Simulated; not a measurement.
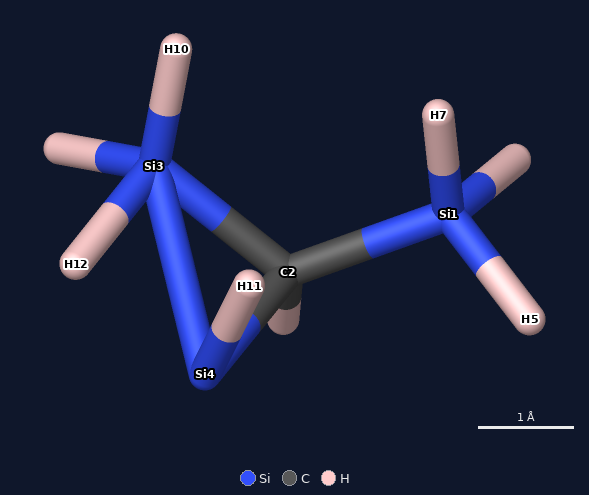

**Figure 1.** The structure as given in the input (stick view, seen at a tilt; atoms are numbered from 1 in the order of the input).

Molecular dynamics of CH8Si3

The run: molecular dynamics of CH8Si3. Method and program: RKS revPBE/def2-SVP.

The geometry comes from this level: PBE0-D4/def2-TZVP. Figures and captions count atoms from 1; the log counts them from 0 in places.

**Input**
```yaml
crystal:
  periodic: [false, false, false]
  atoms:
    - {symbol: Si, position_ang: [-0.814132, 1.275264, -0.826326]}
    - {symbol: C, position_ang: [-0.629971, -0.072700, 0.436312]}
    - {symbol: Si, position_ang: [1.053225, -0.446023, 1.033803]}
    - {symbol: Si, position_ang: [-0.495260, -1.882605, -0.314979]}
    - {symbol: H, position_ang: [-1.882217, 0.949852, -1.812570]}
    - {symbol: H, position_ang: [-1.172114, 2.572427, -0.188335]}
    - {symbol: H, position_ang: [0.467068, 1.434075, -1.564498]}
    - {symbol: H, position_ang: [-1.372182, -0.025161, 1.234017]}
    - {symbol: H, position_ang: [1.256353, -0.574115, 2.495088]}
    - {symbol: H, position_ang: [2.203234, 0.159948, 0.333332]}
    - {symbol: H, position_ang: [0.443960, -1.430458, -1.435132]}
    - {symbol: H, position_ang: [1.019034, -2.015805, 0.643287]}
basis:
  gaussian: {orbitals: def2-SVP}
hamiltonian: {xc: {name: revPBE}}
md: {timestep: 2 fs, n_steps: 30, ensemble: nvt_nose_hoover, temperature: 1000, initial_velocities: maxwell_boltzmann, seed: 888}
```

Hardware: 4 threads of Arm Neoverse V2, 23 GiB of memory available, shared host.

Command:
```bash
dft run in.yaml --threads 4 --pin off --events-out ev --progress --plain --max-ram 10444MiB
```

**The program's output**
```
Functional definition: revPBE
  name "revPBE"
  cite "Zhang & Yang, Phys. Rev. Lett. 80, 890 (1998) doi:10.1103/PhysRevLett.80.890"
  cite "Perdew, Burke & Ernzerhof, Phys. Rev. Lett. 77, 3865 (1996) doi:10.1103/PhysRevLett.77.3865"
  parameter kappa = 1.245
  parameter beta = 0.06672455060314922
  exchange = pbe_x(kappa = kappa, mu = beta*pi^2/3)
  correlation = pbe_c(beta = beta)
1210 factors; their error is unknown
mean field evaluation 1: about -24777.3724 eV, gradient 5.5e1 eV
mean field evaluation 2: about -24754.9257 eV, gradient 9.4e1 eV
mean field evaluation 4: about -24785.0625 eV, gradient 4.9e0 eV
mean field evaluation 8: about -24785.1694 eV, gradient 1.4e-1 eV
mean field evaluation 16: about -24785.0678 eV, gradient 1.4e-4 eV
mean field -24785.06779070 eV, -910.8344413858 hartree, gradient 1.1e-5 eV, S^2 0.000000; 0 other end points of the search recorded, 0 dependent functions left out
the calculation of the forces begins
reference -24785.06784135 eV, -910.8344432473 hartree; 28, 28 occupied and 80, 80 virtual orbitals, 1210 factors
md step     0: t =     0.00 fs  T =  1000.0 K  F+E_penalty+E_count = -24785.06779070 eV  E_kin = 1.292600 eV  conserved = -24783.77519071 eV  (28 SCF iters)
these checks for a lower state are left out or cut short: starts, cluster_reference, orbital_swaps, neighbouring_geometries, increment
1210 factors; their error is unknown
mean field -24784.41620541 eV, -910.8104960680 hartree, gradient 1.3e-5 eV, S^2 0.000000; 0 other end points of the search recorded, 0 dependent functions left out
the calculation of the forces begins
reference -24784.41625590 eV, -910.8104979235 hartree; 28, 28 occupied and 80, 80 virtual orbitals, 1210 factors
md step     1: t =     2.00 fs  T =   576.4 K  F+E_penalty+E_count = -24784.41620541 eV  E_kin = 0.745015 eV  conserved = -24783.67122166 eV  (29 SCF iters)
[... from here on the SCF iterations and repeated set-up lines of each step are left out, up to the last step ...]
md step     2: t =     4.00 fs  T =   464.4 K  F+E_penalty+E_count = -24784.27986080 eV  E_kin = 0.600234 eV  conserved = -24783.67988671 eV  (29 SCF iters)
md step     3: t =     6.00 fs  T =   686.1 K  F+E_penalty+E_count = -24784.63493933 eV  E_kin = 0.886846 eV  conserved = -24783.74892042 eV  (29 SCF iters)
md step     4: t =     8.00 fs  T =   566.5 K  F+E_penalty+E_count = -24784.43677106 eV  E_kin = 0.732259 eV  conserved = -24783.70616841 eV  (27 SCF iters)
md step     5: t =    10.00 fs  T =   321.6 K  F+E_penalty+E_count = -24784.09802114 eV  E_kin = 0.415662 eV  conserved = -24783.68479837 eV  (30 SCF iters)
md step     6: t =    12.00 fs  T =   265.9 K  F+E_penalty+E_count = -24784.00343552 eV  E_kin = 0.343736 eV  conserved = -24783.66286219 eV  (30 SCF iters)
md step     7: t =    14.00 fs  T =   506.2 K  F+E_penalty+E_count = -24784.36308009 eV  E_kin = 0.654302 eV  conserved = -24783.71319879 eV  (30 SCF iters)
md step     8: t =    16.00 fs  T =   632.1 K  F+E_penalty+E_count = -24784.54373432 eV  E_kin = 0.817096 eV  conserved = -24783.73319814 eV  (29 SCF iters)
md step     9: t =    18.00 fs  T =   540.5 K  F+E_penalty+E_count = -24784.36602796 eV  E_kin = 0.698655 eV  conserved = -24783.67637009 eV  (29 SCF iters)
md step    10: t =    20.00 fs  T =   603.6 K  F+E_penalty+E_count = -24784.49103890 eV  E_kin = 0.780227 eV  conserved = -24783.72246413 eV  (28 SCF iters)
md step    11: t =    22.00 fs  T =   633.5 K  F+E_penalty+E_count = -24784.51543228 eV  E_kin = 0.818906 eV  conserved = -24783.71131461 eV  (29 SCF iters)
md step    12: t =    24.00 fs  T =   525.6 K  F+E_penalty+E_count = -24784.37419361 eV  E_kin = 0.679417 eV  conserved = -24783.71273881 eV  (30 SCF iters)
md step    13: t =    26.00 fs  T =   337.2 K  F+E_penalty+E_count = -24784.09404528 eV  E_kin = 0.435859 eV  conserved = -24783.67872791 eV  (30 SCF iters)
md step    14: t =    28.00 fs  T =   332.0 K  F+E_penalty+E_count = -24784.08297509 eV  E_kin = 0.429183 eV  conserved = -24783.67657572 eV  (31 SCF iters)
md step    15: t =    30.00 fs  T =   520.4 K  F+E_penalty+E_count = -24784.36282825 eV  E_kin = 0.672720 eV  conserved = -24783.71606093 eV  (30 SCF iters)
md step    16: t =    32.00 fs  T =   583.2 K  F+E_penalty+E_count = -24784.42700961 eV  E_kin = 0.753786 eV  conserved = -24783.70356725 eV  (30 SCF iters)
md step    17: t =    34.00 fs  T =   664.6 K  F+E_penalty+E_count = -24784.50962382 eV  E_kin = 0.859010 eV  conserved = -24783.68621593 eV  (29 SCF iters)
md step    18: t =    36.00 fs  T =   797.9 K  F+E_penalty+E_count = -24784.73175648 eV  E_kin = 1.031427 eV  conserved = -24783.74237566 eV  (29 SCF iters)
md step    19: t =    38.00 fs  T =   682.5 K  F+E_penalty+E_count = -24784.51947540 eV  E_kin = 0.882185 eV  conserved = -24783.68606684 eV  (29 SCF iters)
md step    20: t =    40.00 fs  T =   586.8 K  F+E_penalty+E_count = -24784.40852017 eV  E_kin = 0.758447 eV  conserved = -24783.70485589 eV  (30 SCF iters)
md step    21: t =    42.00 fs  T =   497.1 K  F+E_penalty+E_count = -24784.26831727 eV  E_kin = 0.642504 eV  conserved = -24783.68598342 eV  (30 SCF iters)
md step    22: t =    44.00 fs  T =   500.7 K  F+E_penalty+E_count = -24784.27693607 eV  E_kin = 0.647219 eV  conserved = -24783.69513224 eV  (30 SCF iters)
md step    23: t =    46.00 fs  T =   511.4 K  F+E_penalty+E_count = -24784.30961334 eV  E_kin = 0.661086 eV  conserved = -24783.71955345 eV  (29 SCF iters)
md step    24: t =    48.00 fs  T =   365.9 K  F+E_penalty+E_count = -24784.07397761 eV  E_kin = 0.472978 eV  conserved = -24783.67713688 eV  (29 SCF iters)
md step    25: t =    50.00 fs  T =   498.4 K  F+E_penalty+E_count = -24784.24129689 eV  E_kin = 0.644183 eV  conserved = -24783.67859745 eV  (30 SCF iters)
md step    26: t =    52.00 fs  T =   782.6 K  F+E_penalty+E_count = -24784.67763886 eV  E_kin = 1.011607 eV  conserved = -24783.75579704 eV  (28 SCF iters)
md step    27: t =    54.00 fs  T =   647.1 K  F+E_penalty+E_count = -24784.42921762 eV  E_kin = 0.836459 eV  conserved = -24783.69199366 eV  (29 SCF iters)
md step    28: t =    56.00 fs  T =   518.5 K  F+E_penalty+E_count = -24784.24023680 eV  E_kin = 0.670154 eV  conserved = -24783.67728021 eV  (30 SCF iters)
md step    29: t =    58.00 fs  T =   602.1 K  F+E_penalty+E_count = -24784.35934149 eV  E_kin = 0.778293 eV  conserved = -24783.69620345 eV  (29 SCF iters)
these checks for a lower state are left out or cut short: starts, cluster_reference, orbital_swaps, neighbouring_geometries, increment
1210 factors; their error is unknown
mean field -24784.49802525 eV, -910.8135028919 hartree, gradient 8.7e-6 eV, S^2 0.000000; 0 other end points of the search recorded, 0 dependent functions left out
the calculation of the forces begins
reference -24784.49807698 eV, -910.8135047930 hartree; 28, 28 occupied and 80, 80 virtual orbitals, 1210 factors
1210 factors; their error is unknown
mean field evaluation 256: about -24784.5933 eV, gradient 1.6e0 eV
mean field -24784.49802525 eV, -910.8135028919 hartree, gradient 9.1e-6 eV, S^2 0.000000; 1 other end points of the search recorded, 0 dependent functions left out
the calculation of the forces begins
reference -24784.49807698 eV, -910.8135047930 hartree; 28, 28 occupied and 80, 80 virtual orbitals, 1210 factors
md step    30: t =    60.00 fs  T =   710.8 K  F+E_penalty+E_count = -24784.49802525 eV  E_kin = 0.918749 eV  conserved = -24783.70405259 eV  (29 SCF iters)
```

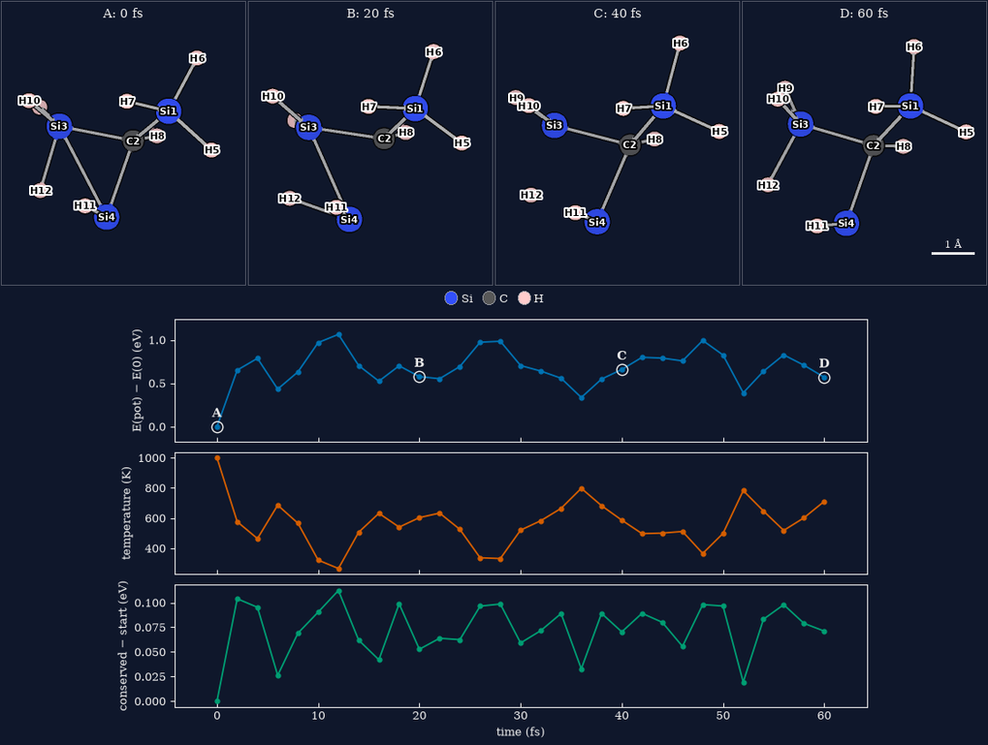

**Figure 2.** Frames of the molecular dynamics (ball-and-stick, seen at a tilt) above the curves, on which the letters mark them. The trajectory kept here has 31 frames over 60 fs. The temperature starts at 1000 K, ranges from 266 to 1000 K and averages 592 K over the second half. The potential energy ends 0.570 eV above its first value. The conserved quantity stays within 0.11 eV. After an unweighted best fit of the last frame on the first, the root-mean-square displacement is 0.39 Å.

```
Total energy: -24784.49807698 eV, -910.8135047930 hartree
Atom 0 at    -0.802825     1.395831    -0.794419 Å, force     0.318846     0.203818     0.101199 eV/Å
Atom 1 at    -0.607222    -0.133455     0.235155 Å, force    -1.261676    -1.171958     1.177629 eV/Å
Atom 2 at     1.056368    -0.384179     1.043167 Å, force     0.412442    -0.651556     1.664405 eV/Å
Atom 3 at    -0.525561    -2.050499    -0.286983 Å, force     0.817058     0.054633    -0.733370 eV/Å
Atom 4 at    -2.154723     1.358534    -1.422610 Å, force    -0.185195     0.211509    -0.182564 eV/Å
Atom 5 at    -0.622645     2.574049     0.135082 Å, force    -0.223005     0.135697    -0.175849 eV/Å
Atom 6 at     0.301250     1.440441    -1.789214 Å, force     0.111729     0.110372    -0.391996 eV/Å
Atom 7 at    -1.521960    -0.156533     0.938398 Å, force     1.126550     0.114010    -0.355739 eV/Å
Atom 8 at     1.272035    -0.116863     2.641263 Å, force    -0.293736    -0.242910    -1.656706 eV/Å
Atom 9 at     2.071399     0.309970     0.194139 Å, force     0.267620    -0.134641     0.100070 eV/Å
Atom 10 at     0.517453    -1.937749    -1.557401 Å, force    -0.530369     0.073259     0.914527 eV/Å
Atom 11 at     1.270888    -2.081629     1.032515 Å, force    -0.560264     1.297766    -0.461607 eV/Å
Dipole moment:     0.019908     0.210908     0.145945 e Å
```

**Trajectory as extended XYZ (Å, eV, eV/Å), 8 of the 31 frames kept, from step=0 to step=30**
```
12
Properties=species:S:1:pos:R:3:forces:R:3 step=0 time_fs=0.0 energy=-24785.06779 temperature=1000.0
Si   -0.8141    1.2753   -0.8263   -0.0870   0.2559  -0.1593
C    -0.6300   -0.0727    0.4363   -0.1002  -0.0105  -0.0968
Si    1.0532   -0.4460    1.0338    0.3738   0.0944   0.2055
Si   -0.4953   -1.8826   -0.3150   -0.1653  -0.5695  -0.0195
H    -1.8822    0.9499   -1.8126   -0.2558  -0.0597  -0.2366
H    -1.1721    2.5724   -0.1883   -0.0824   0.3166   0.1398
H     0.4671    1.4341   -1.5645    0.2797   0.0612  -0.1922
H    -1.3722   -0.0252    1.2340   -0.4129   0.0467   0.4389
H     1.2564   -0.5741    2.4951    0.0511  -0.0437   0.3542
H     2.2032    0.1599    0.3333    0.2863   0.1381  -0.1568
H     0.4440   -1.4305   -1.4351    0.1562   0.0395  -0.2543
H     1.0190   -2.0158    0.6433   -0.0436  -0.2691  -0.0229
12
Properties=species:S:1:pos:R:3:forces:R:3 step=4 time_fs=8.0 energy=-24784.43677 temperature=566.5
Si   -0.8013    1.2770   -0.7995   -0.4772   1.8478  -1.6669
C    -0.6128   -0.0267    0.4511   -2.6384  -0.3696   1.0146
Si    0.9920   -0.4384    0.9734    3.5618  -0.2628   3.1348
Si   -0.4679   -1.9147   -0.2907    0.3977  -0.1946  -1.0456
H    -1.8885    1.1183   -1.8963    0.3009  -0.2245   0.6060
H    -1.1229    2.6840   -0.2102    0.2884  -0.6979  -0.1150
H     0.4946    1.3104   -1.6097   -0.2173   0.1312   0.2696
H    -1.2831    0.0275    1.3898    0.4540  -0.1034  -1.2673
H     1.1293   -0.6874    2.5900   -0.1208   0.2496  -1.6733
H     2.2911    0.1659    0.4678   -0.4079  -0.0861  -0.0683
H     0.6396   -1.4841   -1.4183   -0.9945  -0.0144   0.3611
H     1.0832   -1.9805    0.4729   -0.1468  -0.2752   0.4503
12
Properties=species:S:1:pos:R:3:forces:R:3 step=9 time_fs=18.0 energy=-24784.36603 temperature=540.5
Si   -0.7937    1.3201   -0.8068    0.7718  -0.6835  -0.5375
C    -0.6978   -0.0055    0.4744   -0.6013  -1.0564   1.0626
Si    0.9995   -0.4294    0.9598    0.5742   0.5780  -2.6402
Si   -0.4334   -1.9647   -0.2792   -1.0130  -0.0061   0.0932
H    -1.8779    1.1335   -1.7562   -0.7966  -0.0725  -0.6921
H    -0.9271    2.6110   -0.1902   -0.1572   1.2736   0.5780
H     0.5154    1.2650   -1.5673   -0.1100   0.1049  -0.0169
H    -1.3999    0.0453    1.3952    0.7850  -0.1219  -1.2747
H     0.9980   -0.7347    2.2624    0.4053  -0.8750   3.9985
H     2.2726    0.1921    0.4887   -0.0388   0.0163  -0.2461
H     0.4202   -1.4563   -1.4006    0.3119   0.2616  -0.6369
H     0.9738   -2.2125    0.5403   -0.1312   0.5809   0.3119
12
Properties=species:S:1:pos:R:3:forces:R:3 step=13 time_fs=26.0 energy=-24784.09405 temperature=337.2
Si   -0.7865    1.3599   -0.8273   -0.9472   0.1874   0.8309
C    -0.7639   -0.0449    0.4884    0.2960  -0.3718  -0.0693
Si    1.0280   -0.4249    0.9591   -1.0799   0.0214   3.0832
Si   -0.4237   -2.0053   -0.2747   -0.9967   1.3166  -1.1070
H    -2.0309    1.1381   -1.7523    0.7718   0.4178   0.3737
H    -0.7995    2.7616   -0.0743   -0.2134  -0.9235  -0.6835
H     0.5167    1.3051   -1.5654    0.0008  -0.0071  -0.2416
H    -1.5745    0.0137    1.3035    1.1097  -0.0546  -0.7648
H     1.0982   -0.8834    2.6128    0.2908   0.8736  -2.0640
H     2.2365    0.2223    0.3581   -0.0149  -0.1089   0.0186
H     0.2501   -1.3057   -1.6184    0.0497  -0.7867   1.1566
H     0.8020   -2.0412    0.8083    0.7335  -0.5642  -0.5328
12
Properties=species:S:1:pos:R:3:forces:R:3 step=17 time_fs=34.0 energy=-24784.50962 temperature=664.6
Si   -0.7894    1.3952   -0.8329    0.7506  -1.9293   0.4500
C    -0.7780   -0.1075    0.4623    2.0681   0.1312  -1.5074
Si    1.0356   -0.4179    1.0048   -1.5073   0.6063  -3.1951
Si   -0.4403   -2.0248   -0.2804   -0.4511   0.7059   0.0397
H    -1.9672    1.3341   -1.6938   -0.6743  -0.0670  -0.5563
H    -0.7893    2.6785   -0.1779   -0.0633   1.1281   0.6989
H     0.4790    1.3404   -1.6736   -0.2643  -0.0793   0.1090
H    -1.5503   -0.0305    1.2146   -0.4884  -0.0086   0.7898
H     1.3931   -0.6574    2.2881    0.7785  -0.3824   3.4575
H     2.1672    0.1923    0.2211   -0.1913  -0.0472   0.0176
H     0.2846   -1.4287   -1.5325    0.2351  -0.3107   0.3478
H     0.9828   -2.1043    0.7781   -0.1922   0.2529  -0.6516
12
Properties=species:S:1:pos:R:3:forces:R:3 step=21 time_fs=42.0 energy=-24784.26832 temperature=497.1
Si   -0.7888    1.4055   -0.8263   -0.9615   0.3452   0.4044
C    -0.7251   -0.1594    0.3946    1.5795   0.9476  -1.3168
Si    1.0245   -0.4067    1.0338    1.2930  -0.4862   0.8081
Si   -0.4731   -2.0324   -0.2809    0.5527   0.0665  -0.6174
H    -2.0378    1.5037   -1.7601    0.4909  -0.3651   0.6123
H    -0.8176    2.8164   -0.1066    0.1681  -1.0472  -0.2666
H     0.3649    1.3351   -1.7633    0.3168  -0.0153  -0.0251
H    -1.4345   -0.1102    1.1854   -1.2772   0.0375   1.0769
H     1.7726   -0.4206    2.5755   -1.3998  -0.1563  -1.8688
H     2.0371    0.1514    0.0899    0.1310   0.1553   0.0476
H     0.5867   -1.6642   -1.4312   -0.7741  -0.0032   0.2288
H     1.1056   -2.0561    0.4619   -0.1195   0.5213   0.9166
12
Properties=species:S:1:pos:R:3:forces:R:3 step=26 time_fs=52.0 energy=-24784.67764 temperature=782.6
Si   -0.7987    1.4079   -0.8090    0.1778  -0.4768  -0.2100
C    -0.6373   -0.1581    0.2995   -0.1667   0.4085  -0.4977
Si    1.0350   -0.3995    1.0591    0.6958   0.8819  -1.6481
Si   -0.5044   -2.0425   -0.2875    0.1268   0.0039   0.3291
H    -2.0942    1.4607   -1.6180    0.2166  -0.0779   0.2847
H    -0.7190    2.6654    0.0369    0.0158  -0.0940  -0.1505
H     0.3499    1.3346   -1.8172   -0.2791   0.1922   0.2746
H    -1.4086   -0.2022    1.0518   -0.9687   0.1911   0.7297
H     1.5438   -0.2110    2.4299   -0.1916  -0.0547   0.5629
H     1.9526    0.2118    0.0161    0.2156   0.0249   0.4933
H     0.5554   -1.8565   -1.3661    0.0924   0.1651  -0.4254
H     1.2033   -1.8483    0.6483    0.0653  -1.1641   0.2574
12
Properties=species:S:1:pos:R:3:forces:R:3 step=30 time_fs=60.0 energy=-24784.49803 temperature=710.8
Si   -0.8028    1.3958   -0.7944    0.3188   0.2038   0.1012
C    -0.6072   -0.1335    0.2352   -1.2617  -1.1720   1.1776
Si    1.0564   -0.3842    1.0432    0.4124  -0.6516   1.6644
Si   -0.5256   -2.0505   -0.2870    0.8171   0.0546  -0.7334
H    -2.1547    1.3585   -1.4226   -0.1852   0.2115  -0.1826
H    -0.6226    2.5740    0.1351   -0.2230   0.1357  -0.1758
H     0.3013    1.4404   -1.7892    0.1117   0.1104  -0.3920
H    -1.5220   -0.1565    0.9384    1.1265   0.1140  -0.3557
H     1.2720   -0.1169    2.6413   -0.2937  -0.2429  -1.6567
H     2.0714    0.3100    0.1941    0.2676  -0.1346   0.1001
H     0.5175   -1.9377   -1.5574   -0.5304   0.0733   0.9145
H     1.2709   -2.0816    1.0325   -0.5603   1.2978  -0.4616
```

**Key numbers**

- outcome: finished
- mean temperature over the second half: 592 K
- trajectory: 30 steps, 60 fs
- ensemble: nvt_nose_hoover
- temperature in the input: 1000 K
- time step: 2 fs
- potential energy (last step): −24784.4981 eV
- SCF solution under orbital rotations (last step): stable
- largest force (length of the vector) (last step): 2.086 eV/Å
- dipole moment (last step): 1.24 D
- wall time: 32 s (CPU time 2 min)
- peak memory: 0.56 GiB

**Notes**

So short a trajectory is not equilibrated. The temperature stays far from the 1000 K of the thermostat over the second half: the run isn't equilibrated.
